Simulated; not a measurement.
# Sr: the cost of one run

Program: an electronic-structure code. Level of theory: DFT PBE, scalar-relativistic, plane waves, PAW. These are calculated values, not measurements.

3 further runs of the same task are left out: 3 set aside as unsound or not needed.

### 1 Starting point

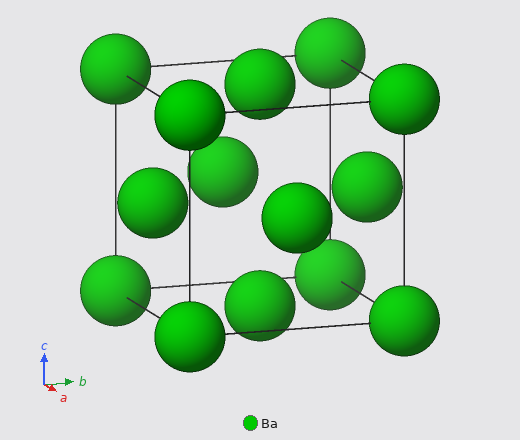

The starting structure, seen slightly off an axis (barium green). Atoms on the faces are drawn again on the opposite ones. The cell drawn here is the conventional one.

Structure file:

```cif
data_structure
_symmetry_space_group_name_H-M 'Fm-3m'
_symmetry_Int_Tables_number 225
_cell_length_a 6.3447
_cell_length_b 6.3447
_cell_length_c 6.3447
_cell_angle_alpha 90.000
_cell_angle_beta 90.000
_cell_angle_gamma 90.000
_cell_volume 255.40
loop_
_atom_site_label
_atom_site_type_symbol
_atom_site_symmetry_multiplicity
_atom_site_Wyckoff_symbol
_atom_site_fract_x
_atom_site_fract_y
_atom_site_fract_z
_atom_site_occupancy
Ba1 Ba 4 a 0.00000 0.00000 0.00000 1
```

It goes back to an entry of the Materials Project, which need not be the stable form.

It is the result of an earlier relaxation at this level (volume 63.85 Å³/atom; gap on the mesh: none (metal)).

### 2 Swap Ba → Sr

The start of Sr: fractional positions of relaxed Ba, cell scaled by 0.933, a guess from tabulated radii.

### 3 Probe: one point at the start (Sr)

The input, input.yaml:

```yaml
crystal:
  lattice:
    - [0.0, 2.9590195295, 2.9590195295]
    - [2.9590195295, 0.0, 2.9590195295]
    - [2.9590195295, 2.9590195295, 0.0]
  atoms:
    - { symbol: Sr, position: [0.0, 0.0, 0.0] }
basis:
  ecutwfc: 420
kpoints:
  mp_grid: { grid: [6, 6, 6] }
hamiltonian:
  xc: pbe
scf:
  occupations: { method: gaussian, width: 0.1 }
output:
  forces: true
  stress: true
  eigenvalues: true
```

Run with:

```console
$ dft run input.yaml --threads 1 --pin off --max-ram 1331MiB --backend cpu --events-out ev --progress --plain --runs-dir out
```

Q: Estimate wall time and peak memory on 1 thread of an Arm CPU, shared host.

About 1.1 s, with a peak of 0.32 GiB.
